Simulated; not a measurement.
**C (R-3m, 2 atoms in the cell): phonons and vibrational spectra**

The cell of C (R-3m, 2 atoms in the cell) is at rest. What are its phonons? After the zone centre comes a 4×4×4 q mesh on a 12×12×12 k mesh.

Program: an electronic-structure code. Level of theory: DFT PBEsol+D3(BJ), scalar-relativistic, plane waves, PAW. Results are calculated unless marked as measured.

The database entry behind the starting cell is an old determination (1942), so it need not match the best structure at ambient conditions.

## (1) Set-up

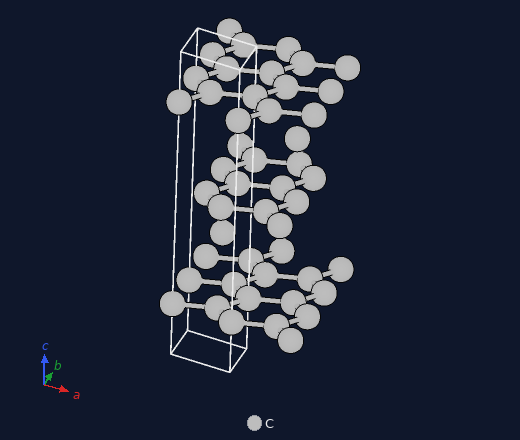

The cell as given, slightly off an axis (carbon light grey). 2×3×1 cells are drawn. This picture shows the conventional cell, with its axes. Bonds to atoms that aren't drawn are left out. Some periodic images of atoms are drawn too.

## (2) Zone-centre response

The cell comes from relaxations at this level that are not shown. The zone centre comes first: it holds the modes that light can see, as far as symmetry allows. The response to a homogeneous field gives the Born charges and the dielectric tensor, and its change with displacement the Raman tensors.

input.yaml reads:

```yaml
crystal:
  lattice:
    - [1.229167102, 0.7096599573, 3.269961658]
    - [-1.229167102, 0.7096599573, 3.269961658]
    - [0.0, -1.4193199145, 3.269961658]
  atoms:
    - { symbol: C, position: [0.8334334812, 0.8334334812, 0.8334334812] }
    - { symbol: C, position: [0.1665665188, 0.1665665188, 0.1665665188] }
kpoints:
  mp_grid: { grid: [12, 12, 12] }
hamiltonian:
  xc: pbesol
  dispersion: d3bj
scf:
  occupations: { method: fixed }
output:
  eigenvalues: true
phonons:
  method: dfpt
  dielectric: true
  rigid_motions: translations
  raman: true
```

Started as:

```bash
$ dft run input.yaml --threads 4 --pin off --max-ram 7168MiB --backend cpu --events-out ev --progress --plain --runs-dir out
```

Numbers of over 12 decimals in the logs are rounded to 6 here.

Log:

```text
Engine: dft, aarch64-unknown-linux-gnu
Pseudopotentials: kind: paw
Pseudopotential: C, paw, valence charge 4, recommended cutoff 420 eV (normal), C.paw
Functional definition: PBEsol
  exchange = pbesol_x
  correlation = pbesol_c
Crystal: 2 atoms, lattice volume = 17.114 Å³
Basis set: ecut = 420 eV, 311 PW (Γ), exchange–correlation on 48×48×48 points (8 copies of the dense FFT grid, shifted against one another)
Bands: 8, of which v1, the nominal top of the filled ones, is band 4 counted from 1 (3 counted from 0)
Symmetry: 12 space group operations
k-points: 476 of 1728 (irreducible under 2 space group operations, time reversal used)
Non-local potential: C, projectors of the file, l = 0: 2, l = 1: 2, l = 2: 1
PAW form: soft (Blöchl's): semilocal exchange-correlation on the pseudo side does not see the compensation charge
PAW frozen core: C, regenerated for the run's functional, and the local potential with it (the file was generated under x = pbe(κ = 0.804, μ = 0.219515), c = pbe(β = 0.066725))
PAW one-centre angular grid: C, 110 points (default); XC on 64 Gauss nodes
Initial density: superposition of atomic densities (neutral atoms: chi_scale 0, normalization atom), corrected by the library's trained network
Initial wavefunctions: pseudopotential atomic-orbital guess
Functional: x = pbesol(κ = 0.804, μ = 0.123457), c = pbesol(β = 0.046)
SCF iter   1: F=—  HF=-493.597796 eV  |F-HF|=—  |Δ(HF+E_count)|=         —  Δρ=3.68e-3  dr2=1.85e-3  ethr=1.77e-3  ⟨swp⟩=3.9  Hψ=21753  notcnv=0  defer=759
preconditioner: auto → none  [insulator: Δε(μ)=0.772 eV  Ē_g=18.456 eV  n_scr=2 (ndim 8)  ℏωp=25.4 eV  f_vac=0.000  ε∞_Penn≈2.9]
SCF iter   2: F=—  HF=-493.597888 eV  |F-HF|=—  |Δ(HF+E_count)|=   9.20e-5  Δρ=1.40e-3  dr2=1.56e-4  ethr=2.31e-5  ⟨swp⟩=2.9  Hψ=10136  notcnv=0  defer=948
SCF iter   3: F=—  HF=-493.598003 eV  |F-HF|=—  |Δ(HF+E_count)|=   1.15e-4  Δρ=3.65e-4  dr2=9.11e-6  ethr=1.95e-6  ⟨swp⟩=2.4  Hψ=5959  notcnv=0  defer=911
SCF iter   4: F=—  HF=-493.598020 eV  |F-HF|=—  |Δ(HF+E_count)|=   1.72e-5  Δρ=3.51e-5  dr2=1.03e-7  ethr=1.14e-7  ⟨swp⟩=2.5  Hψ=5739  notcnv=0  defer=388
SCF iter   5: F=—  HF=-493.598020 eV  |F-HF|=—  |Δ(HF+E_count)|=   5.18e-7  Δρ=1.98e-6  dr2=3.51e-10  ethr=1.29e-9  ⟨swp⟩=2.2  Hψ=5597  notcnv=0
SCF iter   6: F=-493.598020 eV  HF=-493.598020 eV  |F-HF|=2.79e-12  |Δ(HF+E_count)|=  9.33e-10  Δρ=2.51e-7  dr2=4.97e-12  ethr=1.25e-12  ⟨swp⟩=7.7  Hψ=21192  notcnv=0
SCF 1 converged in 6 iterations: F = -493.598020 eV  dr2 = 4.97e-12
  greatest PAW one-centre occupation: 0.673 electrons in one spin orbital (limit 2), on the C atom at site 1 (counted from 0), in its partial waves of l = 0
NSCF: frozen V_eff on 17 k-points
DFPT response loops at Γ: preconditioner auto → none (the input reference at scf.mixing.eps_inf says where Resta's filter doesn't serve); β = 0.50; Broyden in place of MSR1
── the response to a field inside a basis, on 28×28×28 k-points: an SCF that follows is theirs, and a resumed run solves both again ──
Bands: 5, of which v1, the nominal top of the filled ones, is band 4 counted from 1 (3 counted from 0)
k-points: 2030 of 21952
Initial density: handed on by an earlier stage of this run
Initial wavefunctions: pseudopotential atomic-orbital guess (no wavefunctions were taken with the density)
Eigensolver: Dense (2030 Hₖ)
SCF iter   1: F=—  HF=-493.600975 eV  |F-HF|=—  |Δ(HF+E_count)|=         —  Δρ=3.91e-4  dr2=4.96e-6  ethr=1.00e-1
preconditioner: auto → none  [insulator: Δε(μ)=0.183 eV  Ē_g=13.461 eV  n_scr=2 (ndim 8)  ℏωp=25.4 eV  f_vac=0.000  ε∞_Penn≈4.6]
SCF iter   2: F=—  HF=-493.600978 eV  |F-HF|=—  |Δ(HF+E_count)|=   2.81e-6  Δρ=1.89e-4  dr2=8.81e-7  ethr=6.20e-8
SCF iter   3: F=—  HF=-493.600979 eV  |F-HF|=—  |Δ(HF+E_count)|=   1.29e-6  Δρ=2.45e-5  dr2=1.49e-8  ethr=1.10e-8
SCF iter   4: F=-493.600979 eV  HF=-493.600979 eV  |F-HF|=6.14e-11  |Δ(HF+E_count)|=   3.00e-8  Δρ=9.08e-7  dr2=8.08e-11  ethr=1.86e-10
SCF 1 converged in 4 iterations: F = -493.600979 eV  dr2 = 8.08e-11
DFPT response loops at Γ: mixed as the last ones told, above
DFPT response loops at Γ: mixed as the last ones told, above
WARN: field response: the Raman tensors and χ⁽²⁾ stand inside a basis, whose 28×28×28 points do not settle the susceptibility there: take them as unconverged, whatever they are read to err by, and compare with a denser kpoints.mp_grid
WARN: field response: inside a basis, on 28×28×28 points, no mesh in reach settles it: take ε∞, Z* and everything formed from them with what they may err, as stated (eps_inf_uncertainty, zstar_uncertainty_e), and compare with field_mesh: kpoints on a denser kpoints.mp_grid
WARN: field response: ε∞ stands inside a basis, on 28×28×28 points; the force constants stand on the 12×12×12 k-mesh, whose period is 1.56 times the interband length at k = (0.0833, 0.4167, -0.2500), direct gap 0.793 eV, under 14: take them and everything formed from them as unconverged, and compare with a denser kpoints.mp_grid
SCF converged after 6 iterations
Free energy (F): -493.598020 eV
Harris-Foulkes:  -493.598020 eV  (|F-HF|=2.79e-12)
Internal energy: -493.598020 eV  (E = F + TS)
E sigma→0 (E₀):  -493.598020 eV
Fermi energy:    6.860239 eV
--- Per-component energies (eV) ---
  E_band       = -15.081292
  E_kinetic    = 181.782669
  E_local      = -292.338657  (includes V_loc(G=0)·N_el)
  E_nonlocal   = 54.856623
  E_hartree    = 86.473365
  E_xc         = -95.268922
  E_vxc        = -118.421187  (∫ρ·V_xc dr)
  E_paw        = -190.965459  (= ΣΔE_a)
  E_vpaw       = -13.907518  (= ΣTr[D̂ρ^β])
  E_aug_tail   = 0.000016  (compensation charges beyond the density's cutoff)
  E_ewald      = -237.953685
  E_disp       = -0.226171  (pairwise vdW)
  E_core_change = 0.042201  (= ΣΔE_core)
  E_smearing   = -0.000000  (= −TS)
  E_closure    = -0.000000  (closes the sum)
  Σ components = -493.598020   (vs F -493.598020, Δ=0.00e0)
--- Band table (eV; the first three rows and the last of 476) ---
  k-point 0: bands = ["-12.4629", "0.7860", "4.2963", "4.2963", "11.4903", "15.6755", "15.6755", "18.6885"]
  k-point 1: bands = ["-12.2936", "0.9530", "3.6425", "3.9535", "11.7312", "15.7538", "16.3744", "18.1019"]
  k-point 2: bands = ["-11.7875", "1.4514", "1.9950", "3.1533", "12.4498", "15.7371", "16.5796", "18.2272"]
  k-point 475: bands = ["-12.0878", "-1.5033", "4.2717", "4.2717", "15.6101", "15.6101", "18.2042", "18.9498"]
--- Phonons (Γ-DFPT): 2 representative perturbations + reference, on 476 of 1728 k-points (Σ response iterations 6) ---
  k mesh reduced under 2 symmetry operations, with k and −k counted as one. Each operation leaves every solved perturbation unchanged. A smaller set is not considered because the run solves the response to a homogeneous field
  ASR residual: 1.333e-4 → 0.000e0 eV/Å²; symmetrization residual: 1.404e-6 eV/Å²
  pairwise dispersion correction: d3bj (s6 = 1.0, s8 = 2.9491, a1 = 0.4466, a2_bohr = 6.1742), with the weights of each atom's references fixed at the reference crystal's, and the forces and stress that the weights' published response gives there kept as a pressure on the atom's counted neighbours (hamiltonian.dispersion)
  ASR residual per site (eV/Å²): 1.33e-4 1.33e-4
  Γ frequencies (cm⁻¹): 0.00 0.00 0.00 865.60 1582.90 1582.90
  ε∞ (high-frequency dielectric tensor):
      102.001907     0.000000     0.000000
        0.000000   102.001907    -0.000000
        0.000000    -0.000000    10.158772
  ε⁰ (static dielectric tensor: ions relaxed, cell fixed):
      102.001907     0.000000     0.000000
        0.000000   102.001907    -0.000000
        0.000000    -0.000000    10.158772
  ε⁰ − ε∞ (ionic part):
        0.000000     0.000000     0.000000
        0.000000     0.000000     0.000000
        0.000000     0.000000     0.000000
  softest optical mode at Γ: 865.60 cm⁻¹; the repairs (sum rule, projections) moved no ω² at Γ by more than (1.79 cm⁻¹)²
  Born effective charges Z* (e; rows j = field, columns β = displacement):
    site 0:
         0.00000    0.00000    0.00000
         0.00000    0.00000   -0.00000
         0.00000   -0.00000    0.00000
    site 1:
         0.00000    0.00000    0.00000
         0.00000    0.00000    0.00000
         0.00000    0.00000    0.00000
  Z* charge neutrality: 4.786e-3 e pre-enforcement
  solved inside a basis spanned on kpoints, on 28×28×28 k-points, which do not settle them: ε∞ is read to err by 2.4e3, Z* by 7.6e-3 e (field_mesh: kpoints solves on kpoints)
  Raman tensors (in the event stream and the table raman_tensors.tsv): an entry may err by 3.9e3 Å², one of the second-order susceptibility by 1.7e-15 pm/V (basis, points and sum rule); their sum over the sites missed zero by 9.095e-13 Å² ahead of its enforcement
  optical modes at Γ without the LO–TO term, one row a degenerate level:
      ω (cm⁻¹)  modes    IR ((D/Å)²/amu)  static Raman (Å⁴/amu)  depolarisation
        865.60      1             0.0000          27348719.2824           0.110
       1582.90      2             0.0000          57160600.5407           0.750
  optical modes at Γ + LO–TO along q̂ = [1.0000, 0.0000, 0.0000]:
      ω (cm⁻¹)  modes    IR ((D/Å)²/amu)  static Raman (Å⁴/amu)  depolarisation
        865.60      1             0.0000          27348719.2824           0.110
       1582.90      2             0.0000          57160600.5407           0.750
  optical modes at Γ + LO–TO along q̂ = [0.0000, 1.0000, 0.0000]:
      ω (cm⁻¹)  modes    IR ((D/Å)²/amu)  static Raman (Å⁴/amu)  depolarisation
        865.60      1             0.0000          27348719.2824           0.110
       1582.90      2             0.0000          57160600.5407           0.750
  optical modes at Γ + LO–TO along q̂ = [0.0000, 0.0000, 1.0000]:
      ω (cm⁻¹)  modes    IR ((D/Å)²/amu)  static Raman (Å⁴/amu)  depolarisation
        865.60      1             0.0000          27348719.2824           0.110
       1582.90      2             0.0000          57160600.5407           0.750
```

Elapsed: 3.7 min, on 4 threads of Arm Neoverse V1, shared host; peak memory 2.8 GiB; 14 min of CPU time.

Reading the cycles: dr2 is the Hartree energy of the density residual (eV), the measure of convergence; HF is the Harris–Foulkes estimate of the energy, which meets the free energy F at convergence.

This step gave:

```
gap on the k-mesh                                       : 0.7691 eV
volume per atom                                         : 8.557 Å³
sum-rule residual before enforcement                    : 1.33e-4 eV/Å²
miss of the charge sum rule                             : 0.004786 e
estimated error of the dielectric tensor                : 2371
estimated error of the Born charges                     : 0.007589 e
point group                                             : -3m
highest optical mode at the zone centre (no LO-TO term) : 1583 cm⁻¹
lowest optical zone-centre mode                         : 865.6 cm⁻¹
mean high-frequency dielectric constant                 : 71.39
largest Born charge (third of the trace)                : 0 e
mean static dielectric constant                         : 71.39
top of the zone-centre spectrum with the field          : 1583 cm⁻¹
```

Patterns of degenerate modes are one choice out of their space. Modes at Γ:

```
mode  frequency (cm⁻¹)  symmetry
   1               0.0  acoustic
   2               0.0  acoustic
   3               0.0  acoustic
   4             865.6       A1g
   5            1582.9        Eg
   6            1582.9        Eg
```

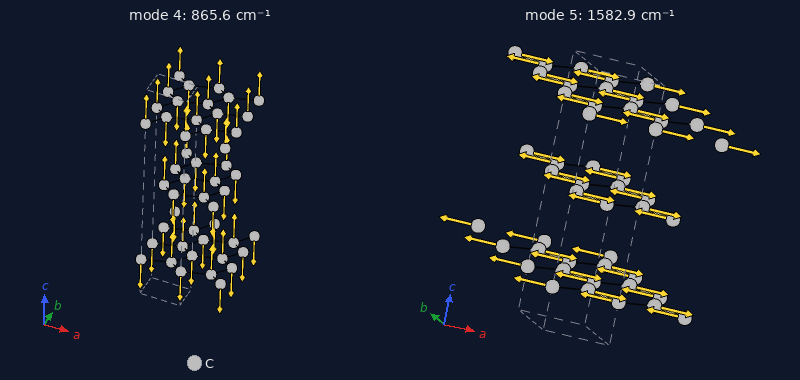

Displacement patterns of modes 4 and 5 at Γ; arrows are exaggerated. Bonds to atoms that aren't drawn are left out. 2×3×1 conventional cells are drawn. Some periodic images of atoms are drawn too.

High-frequency dielectric tensor, which the program warns is not settled by the k meshes in reach. Tensor:

```
     x    y      z
x  102    0      0
y    0  102      0
z    0    0  10.16
```

Static dielectric tensor, which the program warns is not settled by the k meshes in reach. Tensor:

```
     x    y      z
x  102    0      0
y    0  102      0
z    0    0  10.16
```

Optical modes at the zone centre, without and with the macroscopic field of the longitudinal modes; each column is sorted by frequency, so a row need not hold one and the same mode. Modes with and without the field, by row:

```
rank among optical modes  no field (cm⁻¹)  q along (1, 0, 0) (cm⁻¹)
                       1            865.6                     865.6
                       2             1583                      1583
                       3             1583                      1583
```

The Born charge (rows field, columns displacement) vanishes on all sites.

Activity x (w_L - w)^4 (n + 1)/w, 532 nm, 300 K; the log calls the Raman tensors unconverged in the k mesh, so the heights are rough; the tensors are static ones, while 532 nm light lies above the computed direct gap, where resonance would change the heights; modes without the macroscopic field alone. Raman lines, with heights relative to the strongest:

```
position (cm⁻¹)  label  relative intensity
            866    A1g                 100
           1583     Eg                  96
```

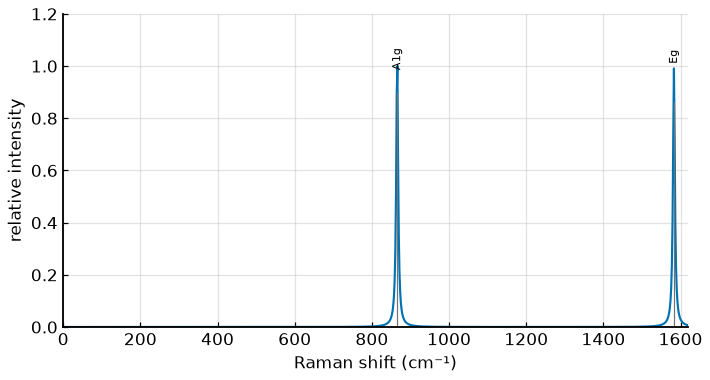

The Raman spectrum, broadened with Lorentzians of width 6 cm⁻¹; bars mark the lines.

Before it was imposed, the acoustic sum rule was missed by 1.3e-4 eV/Å² and the charge sum rule by 0.0048 e. Small misses are needed for a sound result but don't prove that mesh and cutoff are converged. The lowest optical mode is real, 866 cm⁻¹.

The log warns of the k mesh: “the force constants stand on the 12×12×12 k-mesh, whose period is 1.56 times the interband length at k = (0.0833, 0.4167, -0.2500), direct gap 0.793 eV, under 14: take them and everything formed from them as unconverged”.

[end of part 1 of 2]

[Logs are printed without paths, hosts, clocks, repeated set-up lines and the standing remarks that a program may print on its own settings, such as how far it seeks lower states.]

[Hosts, paths, dates, database ids (printed as entryN), source tags and the programs' standing remarks are cut or masked in the printed files.]
